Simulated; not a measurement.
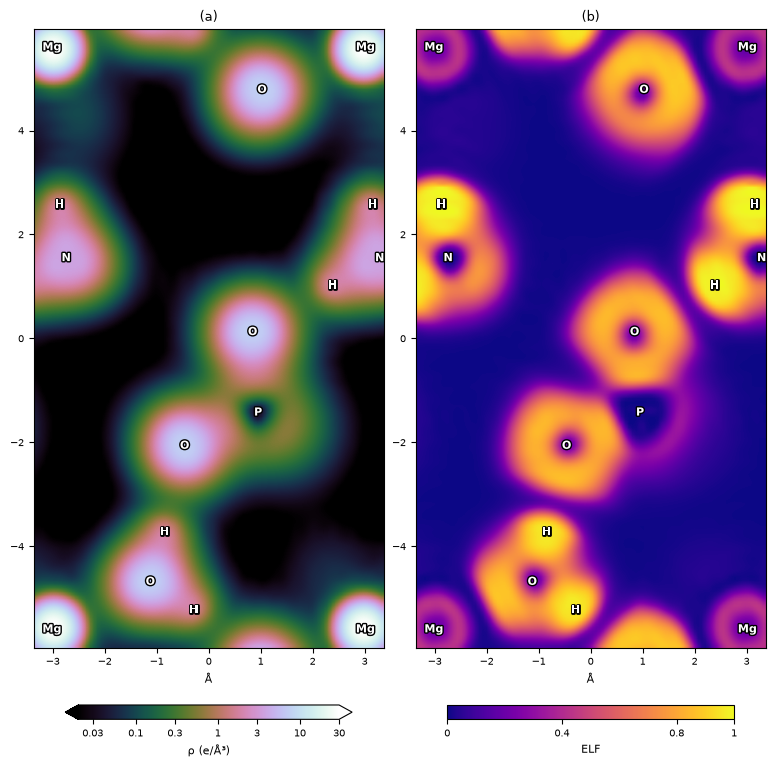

*MgPH$_{16}$NO$_{10}$. (a) valence pseudo-density; (b) ELF on the (100) plane of the conventional cell.*

Space group Pmn2₁.

Theory: DFT PBEsol, scalar-relativistic, plane waves, PAW.

Core electrons are frozen (PAW), and the valence fields are smoothed inside the atomic spheres.

The calculation's input:

```
crystal:
  lattice:
    - [6.9379737826, 0.0, 0.0]
    - [0.0, 6.0311525534, 0.0]
    - [0.0, 0.0, 11.1980973014]
  atoms:
    - { symbol: Mg, position: [0.0, 0.6431875708, 0.6293232333] }
    - { symbol: Mg, position: [0.5, 0.3568124292, 0.1293232333] }
    - { symbol: H, position: [0.0, 0.7496385877, 0.2200439891] }
    - { symbol: H, position: [0.5, 0.2503614123, 0.7200439891] }
    - { symbol: H, position: [0.0, 0.6205035158, 0.3590899343] }
    - { symbol: H, position: [0.5, 0.3794964842, 0.8590899343] }
    - { symbol: H, position: [0.8786044144, 0.5011644994, 0.247037239] }
    - { symbol: H, position: [0.6213955856, 0.4988355006, 0.747037239] }
    - { symbol: H, position: [0.1213955856, 0.5011644994, 0.247037239] }
    - { symbol: H, position: [0.3786044144, 0.4988355006, 0.747037239] }
    - { symbol: H, position: [0.0, 0.2840062189, 0.7970103537] }
    - { symbol: H, position: [0.5, 0.7159937811, 0.2970103537] }
    - { symbol: H, position: [0.0, 0.1908494944, 0.6627901827] }
    - { symbol: H, position: [0.5, 0.8091505056, 0.1627901827] }
    - { symbol: H, position: [0.8817566114, 1.0290574358, 0.5123192689] }
    - { symbol: H, position: [0.6182433886, -0.0290574358, 0.0123192689] }
    - { symbol: H, position: [0.1182433886, 1.0290574358, 0.5123192689] }
    - { symbol: H, position: [0.3817566114, -0.0290574358, 0.0123192689] }
    - { symbol: H, position: [0.7946149927, 0.8018655099, 0.8230957404] }
    - { symbol: H, position: [0.7053850073, 0.1981344901, 0.3230957404] }
    - { symbol: H, position: [0.2053850073, 0.8018655099, 0.8230957404] }
    - { symbol: H, position: [0.2946149927, 0.1981344901, 0.3230957404] }
    - { symbol: H, position: [0.6766075038, 0.8511801089, 0.7000918262] }
    - { symbol: H, position: [0.8233924962, 0.1488198911, 0.2000918262] }
    - { symbol: H, position: [0.3233924962, 0.8511801089, 0.7000918262] }
    - { symbol: H, position: [0.1766075038, 0.1488198911, 0.2000918262] }
    - { symbol: H, position: [0.7517320933, 0.388655642, 0.4961841451] }
    - { symbol: H, position: [0.7482679067, 0.611344358, -0.0038158549] }
    - { symbol: H, position: [0.2482679067, 0.388655642, 0.4961841451] }
    - { symbol: H, position: [0.2517320933, 0.611344358, -0.0038158549] }
    - { symbol: H, position: [0.6811189894, 0.6400469268, 0.4835803594] }
    - { symbol: H, position: [0.8188810106, 0.3599530732, 0.9835803594] }
    - { symbol: H, position: [0.3188810106, 0.6400469268, 0.4835803594] }
    - { symbol: H, position: [0.1811189894, 0.3599530732, 0.9835803594] }
    - { symbol: P, position: [0.0, -0.0144131374, 0.001773379] }
    - { symbol: P, position: [0.5, 1.0144131374, 0.501773379] }
    - { symbol: "N", position: [0.0, 0.5980703803, 0.2671399993] }
    - { symbol: "N", position: [0.5, 0.4019296197, 0.7671399993] }
    - { symbol: O, position: [0.0, 0.0035649811, 0.1401182228] }
    - { symbol: O, position: [0.5, 0.9964350189, 0.6401182228] }
    - { symbol: O, position: [0.0, 0.220422258, 0.9446872815] }
    - { symbol: O, position: [0.5, 0.779577742, 0.4446872815] }
    - { symbol: O, position: [0.8155233601, 0.861786487, 0.9601293908] }
    - { symbol: O, position: [0.6844766399, 0.138213513, 0.4601293908] }
    - { symbol: O, position: [0.1844766399, 0.861786487, 0.9601293908] }
    - { symbol: O, position: [0.3155233601, 0.138213513, 0.4601293908] }
    - { symbol: O, position: [0.0, 0.3298404519, 0.7109737129] }
    - { symbol: O, position: [0.5, 0.6701595481, 0.2109737129] }
    - { symbol: O, position: [0.0, 0.9735854527, 0.5562274126] }
    - { symbol: O, position: [0.5, 0.0264145473, 0.0562274126] }
    - { symbol: O, position: [0.7740645527, 0.7479998813, 0.7380183882] }
    - { symbol: O, position: [0.7259354473, 0.2520001187, 0.2380183882] }
    - { symbol: O, position: [0.2259354473, 0.7479998813, 0.7380183882] }
    - { symbol: O, position: [0.2740645527, 0.2520001187, 0.2380183882] }
    - { symbol: O, position: [0.7967045503, 0.5459395442, 0.5062047914] }
    - { symbol: O, position: [0.7032954497, 0.4540604558, 0.0062047914] }
    - { symbol: O, position: [0.2032954497, 0.5459395442, 0.5062047914] }
    - { symbol: O, position: [0.2967045503, 0.4540604558, 0.0062047914] }
basis:
  ecutwfc: 420
kpoints:
  mp_grid: { grid: [4, 4, 2] }
  band_path:
    path:
      - [[0.0, 0.0, 0.0], [0.5, 0.0, 0.0], [0.5, 0.5, 0.0], [0.0, 0.5, 0.0], [0.0, 0.0, 0.0], [0.0, 0.0, 0.5], [0.5, 0.0, 0.5], [0.5, 0.5, 0.5], [0.0, 0.5, 0.5], [0.0, 0.0, 0.5]]
      - [[0.5, 0.0, 0.0], [0.5, 0.0, 0.5]]
      - [[0.0, 0.5, 0.0], [0.0, 0.5, 0.5]]
      - [[0.5, 0.5, 0.0], [0.5, 0.5, 0.5]]
    npoints: 10
hamiltonian:
  xc: pbesol
scf:
  occupations: { method: gaussian, width: 0.02 }
  n_extra_bands: 145
output:
  forces: true
  stress: true
  eigenvalues: true
  populations: true
  dos: { projected: true, de: 0.02, nscf_kmesh: { grid: [6, 6, 3] } }
  bader: false
  write_density: true
  write_potential: true
  elf: true
  volumetric_format: npy
```

Command:

```sh
dft run input.yaml --threads 8 --pin off --max-ram 22528MiB --backend cpu --events-out ev --progress --plain --runs-dir out
```

Below, planes, directions and counts refer to the conventional cell (a = 6.94 Å, b = 6.03 Å, c = 11.20 Å, α = 90.00°, β = 90.00°, γ = 90.00°).

### What do the fields say about this system?

The section cuts through Mg, H, P, N and O sites. O–H (1.00 Å): ρ is about 3.6 e/Å³ halfway; the ELF climbs to about 0.95 towards the hydrogen, as it does in any bond to H; an ordinary covalent bond to hydrogen. N–H (1.04 Å): ρ at the midpoint is about 2.9 e/Å³; the ELF climbs to about 1 towards the hydrogen (a covalent bond by its length). P–O (1.55 Å): the density is about 1.7 e/Å³ at the midpoint; the ELF peaks at about 0.85 between the atoms, as expected for a short, strongly polar bond. Mg–O (2.10 Å): ρ at the midpoint is about 0.32 e/Å³; the ELF peaks at about 0.90 in the valence shell of O, 0.8 Å from its nucleus, and is about 0.35 at the midpoint: a closed-shell, largely ionic contact. Mg–O (2.15 Å): the density is about 0.28 e/Å³ at the midpoint; the ELF peaks at about 0.90 in the valence shell of O, 0.8 Å from its nucleus, and is about 0.35 at the midpoint (a largely ionic contact). The density dies away to nearly zero in the voids. The ELF also peaks beside O, away from the bonds: lone-pair regions.

### Does the calculation give a band gap?

It is gapped, with a Kohn–Sham gap of 5.1 eV on the k-point mesh, an upper bound to the gap of this method.

The PBEsol single point behind this (58 atoms in its input) took 5 min of wall time on 8 threads of Intel Xeon Platinum 8259CL (Skylake/Cascade Lake), with a peak memory of 10 GiB. The host was shared with other jobs. The program was a development build.
